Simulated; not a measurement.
# Spin-resolved bands of monolayer 1T-MnO₂

A single sheet of 1T-MnO₂, cut from the crystal (space group R3̄m), with relaxed atoms (a = 2.856 Å in the plane). The run ends with a net moment of 3.0 μB a cell. Taken from an LDA+U calculation by the program (a plane-wave cutoff of 420 eV and 18 × 18 × 1 k-points). Zero is the highest filled state on the path.

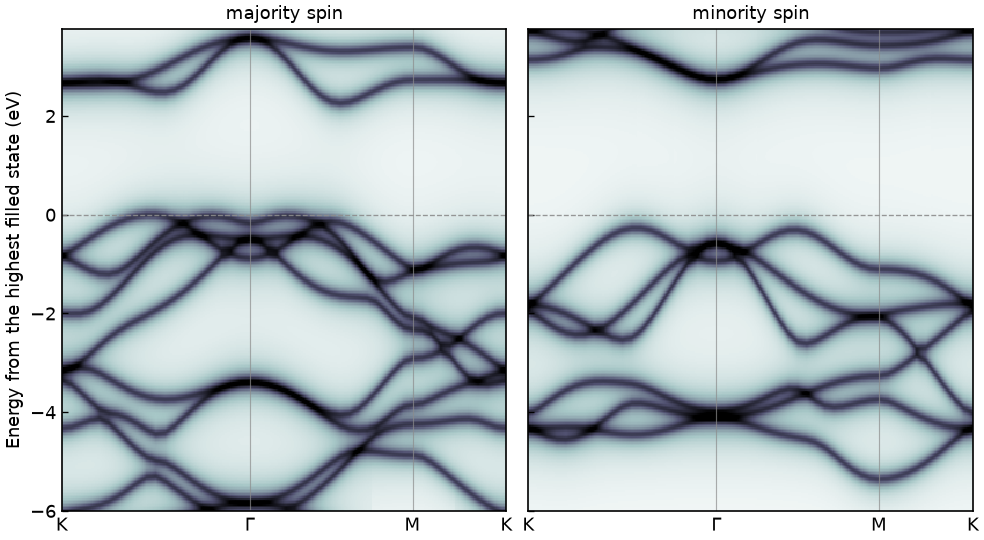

Both spins have a gap on this path: 2.26 eV for the majority, 3.01 eV for the minority. At Γ, 8 majority and 6 minority levels are filled in the window shown. The state was reached from one start with parallel moments; other magnetic orders weren't compared here. For this picture levels are drawn 200 meV wide (full width at half height), and joined by number between the computed points, so a crossing can look like a narrow gap; dark means much weight. Whether MnO₂ takes this crystal structure at room conditions isn't tested here. Spin–orbit coupling is left out.

Measured cost: 11 s on 8 threads of Arm Neoverse N1, shared host (SCF, states at listed k-points, fields at the nuclei and DOS, LDA+U, spin-polarised, MnO2, 3 atoms, k-mesh 18×18×1, cutoff 420 eV).
